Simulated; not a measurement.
# CuCH₂ (doublet): wave-function methods side by side at distance Cu1–C2 = 1.643 Å, def2-SVP

How much of the correlation energy of CuCH₂ (doublet) does each wave-function method recover here?

Computed with an electronic-structure code, Gaussian basis. Level: def2-SVP, core rule «outside noble gas», up to 10 orbitals frozen.

The runs, in order: UHF; CCSD(T) on ROHF; CCSD(T) on UHF; CISD as a restricted active space (open shells left free, so some higher excitations enter); CCSDT(Q) on ROHF; CCSDT(Q) on UHF; CASSCF and MRCISD+Q, 3 electrons in 3 orbitals; CASSCF and NEVPT2, 3 electrons in 3 orbitals; CASSCF and MRCISD+Q, 17 electrons in 12 orbitals; CASSCF and NEVPT2, 17 electrons in 12 orbitals.

1 further run of the same task is left out (for a known fault of the program). Runs told in other sessions of the task aren't counted.

**1. What is computed**

The geometry derives from a PBE0/def2-TZVP stationary point (not a proven minimum). One bond is set to the value named and the two fragments are kept rigid.

4 atoms, charge 0, spin multiplicity 2.

Atoms are counted from 1 here; the program's logs count them from 0.

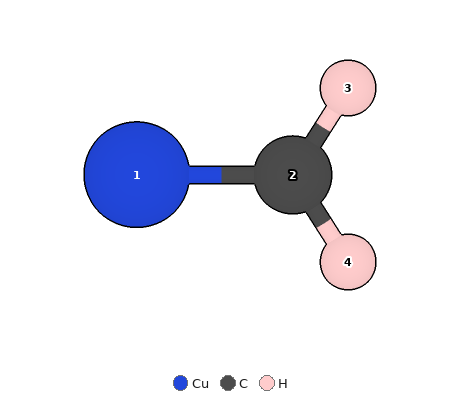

The geometry (copper blue, carbon dark grey, hydrogen pink); atoms are numbered from 1 in the order of the file.

Geometry (Å):

```
Cu    0.0000    0.0000    0.3122
C     0.0000    0.0000   -1.3308
H     0.0000    0.9188   -1.9129
H     0.0000   -0.9188   -1.9129
```

In the tables R marks a restricted open-shell determinant and U an unrestricted one; 'pair' is the active space of 3 electrons in 3 orbitals; 'valence' is the active space of 17 electrons in 12 orbitals; energies count from the table's Hartree-Fock row.

**2. UHF**

File in.yaml:

```yaml
crystal:
  periodic: [false, false, false]
  atoms:
    - {symbol: Cu, position_ang: [0.000000, 0.000000, 0.312214]}
    - {symbol: C, position_ang: [0.000000, 0.000000, -1.330786]}
    - {symbol: H, position_ang: [0.000000, 0.918804, -1.912938]}
    - {symbol: H, position_ang: [0.000000, -0.918804, -1.912938]}
basis:
  gaussian: {orbitals: def2-SVP}
magnetization: {spin_polarized: true, initial_magnetization: 1}
hamiltonian: {xc: hf}
output: {orbitals: {seedname: orbitals}}
```

On the command line:

```
dft run in.yaml --threads 1 --pin off --events-out ev --progress --plain --max-ram 2560MiB --backend cpu
```

Log:

```text
Functional definition: HF
  name "HF"
  cite "Fock, Z. Phys. 61, 126 (1930) doi:10.1007/BF01340294"
  parent pbe
  exchange = exact_x
  correlation = 0
600 factors; integrals over basis functions are off by at most 5.1e-4 eV
mean field evaluation 1: about -45645.9879 eV, gradient 3.2e1 eV
mean field evaluation 2: about -45646.0922 eV, gradient 3.2e1 eV
mean field evaluation 4: about -45649.2741 eV, gradient 2.2e0 eV
mean field evaluation 8: about -45649.3610 eV, gradient 1.7e-1 eV
mean field evaluation 16: about -45649.3627 eV, gradient 1.8e-5 eV
mean field evaluation 32: about -45647.6550 eV, gradient 3.6e-1 eV
mean field evaluation 64: about -45649.0957 eV, gradient 1.3e0 eV
mean field evaluation 96: about -45647.6447 eV, gradient 3.3e-1 eV
mean field evaluation 128: about -45648.3124 eV, gradient 5.6e-2 eV
mean field evaluation 160: about -45647.6416 eV, gradient 4.4e-1 eV
mean field evaluation 192: about -45638.3348 eV, gradient 3.0e1 eV
mean field evaluation 224: about -45648.3121 eV, gradient 7.3e-1 eV
mean field -45649.36268441 eV, -1677.5831364027 hartree, gradient 1.8e-5 eV, S^2 0.777780; 3 other end points of the search recorded, 0 dependent functions left out
reference -45649.36268441 eV, -1677.5831364027 hartree; 19, 18 occupied and 36, 37 virtual orbitals, 600 factors
Total energy: -45649.36268441 eV, -1677.5831364027 hartree
```

Wall time 3.1 s (1 thread of AMD EPYC 7R13, shared host).

From the report: ⟨S²⟩ of the determinant 0.778 (pure doublet: 0.75).

**3. CCSD(T) on ROHF**

in.yaml: that of step 2 with these lines changed.

```diff
@@ -9,4 +9,4 @@
   gaussian: {orbitals: def2-SVP}
-magnetization: {spin_polarized: true, initial_magnetization: 1}
-hamiltonian: {xc: hf}
-output: {orbitals: {seedname: orbitals}}
+magnetization: {spin_polarized: false, initial_magnetization: 1}
+correlation: {method: ccsd_t, electrons: outside_noble_gas}
+output: {forces: true}
```

The command is unchanged.

Log, shortened:

```text
Functional definition: HF
  name "HF"
  cite "Fock, Z. Phys. 61, 126 (1930) doi:10.1007/BF01340294"
  parent pbe
[...]
600 factors; integrals over basis functions are off by at most 5.1e-4 eV
[...]
mean field -45649.24792136 eV, -1677.5789189385 hartree, gradient 7.6e-6 eV, S^2 0.750000; 15 other end points of the search recorded, 0 dependent functions left out
[...]
determinant -45649.24792136 eV, -1677.5789189385 hartree, with singles and doubles -45660.93967226 eV, -1678.0085828589 hartree
determinant -45646.93423217 eV, -1677.4938924288 hartree, with singles and doubles -45658.82532123 eV, -1677.9308818917 hartree
determinant -45646.29303291 eV, -1677.4703287907 hartree, with singles and doubles -45658.13043430 eV, -1677.9053452680 hartree
determinant -45646.21149679 eV, -1677.4673323935 hartree, with singles and doubles -45658.15951606 eV, -1677.9064140032 hartree
[...]
10 core orbitals not correlated: weight in the atoms' cores, before any rotation towards them, 1.000 or more for the frozen orbitals, at most 0.000 for the correlated occupied ones
reference -45649.24792136 eV, -1677.5789189385 hartree; 9, 8 occupied and 36, 37 virtual orbitals, 600 factors
second order -12.24227258 eV of doubles, -0.06391387 eV of singles
cycle   1  -11.69342390 eV  change   -1.7e-3 eV  update   5.5e-3
[...]
cycle  14  -11.69577723 eV  change    7.6e-7 eV  update   1.3e-6
perturbative correction -0.52734319 eV, -0.0193795050 hartree
[...]
Total energy: -45661.47104178 eV, -1678.0281103288 hartree
Atom 0 at     0.000000     0.000000     0.312214 Å, force    -0.000000     0.000000     5.792022 eV/Å
Atom 1 at     0.000000     0.000000    -1.330786 Å, force    -0.000000    -0.000000    -4.929432 eV/Å
Atom 2 at     0.000000     0.918804    -1.912938 Å, force     0.000000     0.282880    -0.431295 eV/Å
Atom 3 at     0.000000    -0.918804    -1.912938 Å, force     0.000000    -0.282880    -0.431295 eV/Å
Dipole moment:    -0.000000    -0.000000     0.516726 e Å
```

Wall time 27 s (1 thread of AMD EPYC 7R13, shared host); peak memory 0.25 GiB.

From the report: correlation -12.2231 eV; T1 0.040; largest double amplitude 0.05.

**4. CCSD(T) on UHF**

in.yaml: that of step 3 with these lines changed.

```diff
@@ -9,3 +9,3 @@
   gaussian: {orbitals: def2-SVP}
-magnetization: {spin_polarized: false, initial_magnetization: 1}
+magnetization: {spin_polarized: true, initial_magnetization: 1}
 correlation: {method: ccsd_t, electrons: outside_noble_gas}
```

Same command.

Log, shortened:

```text
Functional definition: HF
  name "HF"
  cite "Fock, Z. Phys. 61, 126 (1930) doi:10.1007/BF01340294"
  parent pbe
[...]
600 factors; integrals over basis functions are off by at most 5.1e-4 eV
[...]
mean field -45649.36268441 eV, -1677.5831364027 hartree, gradient 2.9e-6 eV, S^2 0.777780; 27 other end points of the search recorded, 0 dependent functions left out
determinant -45649.36268441 eV, -1677.5831364027 hartree, with singles and doubles -45660.93832738 eV, -1678.0085334355 hartree
determinant -45648.31321161 eV, -1677.5445689887 hartree, with singles and doubles -45658.31339348 eV, -1677.9120688941 hartree
determinant -45648.29834951 eV, -1677.5440228166 hartree, with singles and doubles -45658.73390846 eV, -1677.9275225343 hartree
determinant -45648.28656209 eV, -1677.5435896368 hartree, with singles and doubles -45658.72221271 eV, -1677.9270927235 hartree
[...]
10 core orbitals not correlated: weight in the atoms' cores, before any rotation towards them, 1.000 or more for the frozen orbitals, at most 0.000 for the correlated occupied ones
reference -45649.36268441 eV, -1677.5831364027 hartree; 9, 8 occupied and 36, 37 virtual orbitals, 600 factors
second order -12.18604433 eV of doubles, -0.00000000 eV of singles
cycle   1  -11.57771561 eV  change   -2.1e-3 eV  update   5.7e-3
[...]
cycle  16  -11.58091995 eV  change   -7.0e-7 eV  update   6.0e-7
perturbative correction -0.52767610 eV, -0.0193917391 hartree
[...]
Total energy: -45661.47128047 eV, -1678.0281191003 hartree
Atom 0 at     0.000000     0.000000     0.312214 Å, force    -0.000000    -0.000000     5.790685 eV/Å
Atom 1 at     0.000000     0.000000    -1.330786 Å, force     0.000000    -0.000000    -4.926300 eV/Å
Atom 2 at     0.000000     0.918804    -1.912938 Å, force    -0.000000     0.281175    -0.432192 eV/Å
Atom 3 at     0.000000    -0.918804    -1.912938 Å, force    -0.000000    -0.281175    -0.432192 eV/Å
Dipole moment:    -0.000000    -0.000000     0.518475 e Å
```

Wall time 39 s (1 thread of AMD EPYC 7R13, shared host); peak memory 0.25 GiB.

From the report: ⟨S²⟩ of the determinant 0.778 (pure doublet: 0.75); correlation -12.1086 eV; T1 0.038; largest double amplitude 0.05.

**5. CISD as a restricted active space (open shells left free, so some higher excitations enter)**

in.yaml: that of step 4 with these lines changed.

```diff
@@ -9,4 +9,3 @@
   gaussian: {orbitals: def2-SVP}
-magnetization: {spin_polarized: true, initial_magnetization: 1}
-correlation: {method: ccsd_t, electrons: outside_noble_gas}
-output: {forces: true}
+magnetization: {spin_polarized: false, initial_magnetization: 1}
+correlation: {active_space: {ras: {orbitals: [8, 1, 36], electrons: 17, max_holes: 2, max_particles: 2}, fixed_orbitals: true}}
```

The command is unchanged.

Log, shortened:

```text
Functional definition: HF
  name "HF"
  cite "Fock, Z. Phys. 61, 126 (1930) doi:10.1007/BF01340294"
  parent pbe
[...]
600 factors; integrals over basis functions are off by at most 5.1e-4 eV
[...]
mean field -45649.24792136 eV, -1677.5789189385 hartree, gradient 7.6e-6 eV, S^2 0.750000; 11 other end points of the search recorded, 0 dependent functions left out
reference -45649.24792136 eV, -1677.5789189385 hartree; 19, 18 occupied and 36, 37 virtual orbitals, 600 factors
state -45659.88748843 eV, -1677.9699158165 hartree
Total energy: -45659.88748843 eV, -1677.9699158165 hartree
```

Run time: 17 s. Hardware: 1 thread of AMD EPYC 7R13, shared host.

From the report: 54,866 determinants.

**6. CCSDT(Q) on ROHF**

in.yaml: that of step 5 with these lines changed.

```diff
@@ -10,2 +10,2 @@
 magnetization: {spin_polarized: false, initial_magnetization: 1}
-correlation: {active_space: {ras: {orbitals: [8, 1, 36], electrons: 17, max_holes: 2, max_particles: 2}, fixed_orbitals: true}}
+correlation: {method: ccsdt_q, electrons: outside_noble_gas}
```

On the command line:

```
dft run in.yaml --threads 2 --pin off --events-out ev --progress --plain --max-ram 15360MiB --backend cuda --devices 0, --max-vram 18GiB
```

Log, shortened:

```text
Functional definition: HF
  name "HF"
  cite "Fock, Z. Phys. 61, 126 (1930) doi:10.1007/BF01340294"
  parent pbe
[...]
1042 factors; integrals over basis functions are off by at most 1.9e-7 eV
[...]
mean field -45649.24812573 eV, -1677.5789264488 hartree, gradient 8.0e-6 eV, S^2 0.750000; 15 other end points of the search recorded, 0 dependent functions left out
[...]
determinant -45649.24812573 eV, -1677.5789264488 hartree, with singles and doubles -45660.93987574 eV, -1678.0085903368 hartree
determinant -45646.93446609 eV, -1677.4939010253 hartree, with singles and doubles -45658.82556206 eV, -1677.9308907422 hartree
determinant -45646.29325178 eV, -1677.4703368339 hartree, with singles and doubles -45658.13066213 eV, -1677.9053536409 hartree
determinant -45646.21171173 eV, -1677.4673402927 hartree, with singles and doubles -45658.15975236 eV, -1677.9064226869 hartree
[...]
determinant -45645.83182893 eV, -1677.4533798570 hartree, with singles and doubles -45656.39424474 eV, -1677.8415414788 hartree
determinant -45643.47541691 eV, -1677.3667833127 hartree, with singles and doubles -45653.35924225 eV, -1677.7300071943 hartree
determinant -45643.12554885 eV, -1677.3539258985 hartree, with singles and doubles -45652.81260090 eV, -1677.7099184953 hartree
10 core orbitals not correlated: weight in the atoms' cores, before any rotation towards them, 1.000 or more for the frozen orbitals, at most 0.000 for the correlated occupied ones
reference -45649.24812573 eV, -1677.5789264488 hartree; 9, 8 occupied and 36, 37 virtual orbitals, 1042 factors
second order -12.24229406 eV of doubles, -0.06391353 eV of singles
cycle   1  -10.92020328 eV  change     1.4e0 eV  update   1.8e-1
[...]
cycle  28  -12.24995607 eV  change   -9.8e-7 eV  update   1.7e-6
perturbative correction 0.09507208 eV, 0.0034938346 hartree
Total energy: -45661.40300971 eV, -1678.0256101964 hartree
```

Run time: 27 s. Hardware: 1 × H100 (card shared with other runs) with 2 threads of AMD EPYC 7R13, shared host; peak host memory 0.97 GiB.

From the report: correlation -12.1549 eV; T1 0.037; largest double amplitude 0.06.

**7. CCSDT(Q) on UHF**

in.yaml: that of step 6 with these lines changed.

```diff
@@ -9,3 +9,3 @@
   gaussian: {orbitals: def2-SVP}
-magnetization: {spin_polarized: false, initial_magnetization: 1}
+magnetization: {spin_polarized: true, initial_magnetization: 1}
 correlation: {method: ccsdt_q, electrons: outside_noble_gas}
```

Same command.

Log, shortened:

```text
Functional definition: HF
  name "HF"
  cite "Fock, Z. Phys. 61, 126 (1930) doi:10.1007/BF01340294"
  parent pbe
[...]
1042 factors; integrals over basis functions are off by at most 1.9e-7 eV
[...]
mean field -45649.36288743 eV, -1677.5831438634 hartree, gradient 5.0e-6 eV, S^2 0.777779; 26 other end points of the search recorded, 0 dependent functions left out
determinant -45649.36288743 eV, -1677.5831438634 hartree, with singles and doubles -45660.93853149 eV, -1678.0085409367 hartree
determinant -45648.31347334 eV, -1677.5445786070 hartree, with singles and doubles -45658.31364632 eV, -1677.9120781857 hartree
determinant -45648.29860555 eV, -1677.5440322259 hartree, with singles and doubles -45658.73415238 eV, -1677.9275314984 hartree
determinant -45648.28681531 eV, -1677.5435989424 hartree, with singles and doubles -45658.72245866 eV, -1677.9271017620 hartree
[...]
determinant -45646.95463334 eV, -1677.4946421582 hartree, with singles and doubles -45658.82629891 eV, -1677.9309178211 hartree
determinant -45646.32406305 eV, -1677.4714691275 hartree, with singles and doubles -45658.15543352 eV, -1677.9062639727 hartree
determinant -45646.12381250 eV, -1677.4641100556 hartree, with singles and doubles -45656.54253307 eV, -1677.8469909741 hartree
10 core orbitals not correlated: weight in the atoms' cores, before any rotation towards them, 1.000 or more for the frozen orbitals, at most 0.000 for the correlated occupied ones
reference -45649.36288743 eV, -1677.5831438634 hartree; 9, 8 occupied and 36, 37 virtual orbitals, 1042 factors
second order -12.18606652 eV of doubles, -0.00000000 eV of singles
cycle   1  -10.80772493 eV  change     1.4e0 eV  update   1.8e-1
[...]
cycle  29  -12.13567764 eV  change    2.1e-6 eV  update   1.6e-6
perturbative correction 0.05285711 eV, 0.0019424631 hartree
Total energy: -45661.44570795 eV, -1678.0271793276 hartree
```

Wall time 22 s (1 × H100 (card shared with other runs) with 2 threads of AMD EPYC 7R13, shared host); peak host memory 0.91 GiB.

From the report: ⟨S²⟩ of the determinant 0.778 (pure doublet: 0.75); correlation -12.0828 eV; T1 0.036; largest double amplitude 0.06.

(Continued in part 2 of 2.)
